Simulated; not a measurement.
# CoRh2O4: the cost of one run

Program: an electronic-structure code. Level of theory: DFT PBE+U (U_eff = 3.3 eV on Co 3d), scalar-relativistic, plane waves, PAW. These are calculated values, not measurements.

## 1. The starting structure

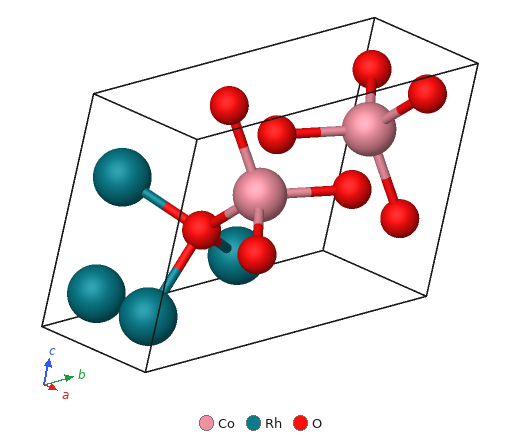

Start, viewed slightly off an axis; cobalt pink, rhodium blue, oxygen red.

Structure file:

```
Co Rh O
1.0
     0.00000    4.25179    4.25179
     4.25179    0.00000    4.25179
     4.25179    4.25179    0.00000
Co Rh O
2 4 8
Cartesian
  4.2518 4.2518 4.2518
  6.3777 6.3777 6.3777
  3.1888 3.1888 1.0629
  1.0629 1.0629 1.0629
  3.1888 1.0629 3.1888
  1.0629 3.1888 3.1888
  5.2394 7.5160 5.2394
  7.5160 7.5160 7.5160
  5.2394 5.2394 7.5160
  5.3901 5.3901 3.1135
  5.3901 3.1135 5.3901
  7.5160 5.2394 5.2394
  3.1135 3.1135 3.1135
  3.1135 5.3901 5.3901
```

The moments start at Co 3.00 μB.

## 2. First run, at the start cell

File input.yaml:

```yaml
crystal:
  lattice:
    - [0.0, 4.2517911642, 4.2517911642]
    - [4.2517911642, 0.0, 4.2517911642]
    - [4.2517911642, 4.2517911642, 0.0]
  atoms:
    - { symbol: Co, position: [0.5, 0.5, 0.5], spin: 3.0 }
    - { symbol: Co, position: [0.75, 0.75, 0.75], spin: 3.0 }
    - { symbol: Rh, position: [0.125, 0.125, 0.625] }
    - { symbol: Rh, position: [0.125, 0.125, 0.125] }
    - { symbol: Rh, position: [0.125, 0.625, 0.125] }
    - { symbol: Rh, position: [0.625, 0.125, 0.125] }
    - { symbol: O, position: [0.88386296, 0.34841111, 0.88386296] }
    - { symbol: O, position: [0.88386296, 0.88386296, 0.88386296] }
    - { symbol: O, position: [0.88386296, 0.88386296, 0.34841111] }
    - { symbol: O, position: [0.36613704, 0.36613703, 0.9015889] }
    - { symbol: O, position: [0.36613703, 0.9015889, 0.36613704] }
    - { symbol: O, position: [0.34841111, 0.88386296, 0.88386296] }
    - { symbol: O, position: [0.36613704, 0.36613703, 0.36613704] }
    - { symbol: O, position: [0.9015889, 0.36613704, 0.36613703] }
basis:
  ecutwfc: 420
  ecutrho_ratio: 4
kpoints:
  mp_grid: { grid: [3, 3, 3] }
hamiltonian:
  xc: pbe
  hubbard: { sites: [{ species: Co, l: d, u_eff: 3.3 }] }
scf:
  occupations: { method: gaussian, width: 0.05 }
output:
  forces: true
  stress: true
  eigenvalues: true
  populations: true
  hubbard: { sites: [{ species: Co, l: d }] }
magnetization:
  spin_polarized: true
```

Launch:

```console
$ dft run input.yaml --threads 8 --pin off --max-ram 22528MiB --backend cpu --events-out ev --progress --plain --runs-dir out
```

Q: Estimate wall time and peak memory on 8 threads of Arm Neoverse V1, shared host.

About 12 s, with a peak of 1.3 GiB.
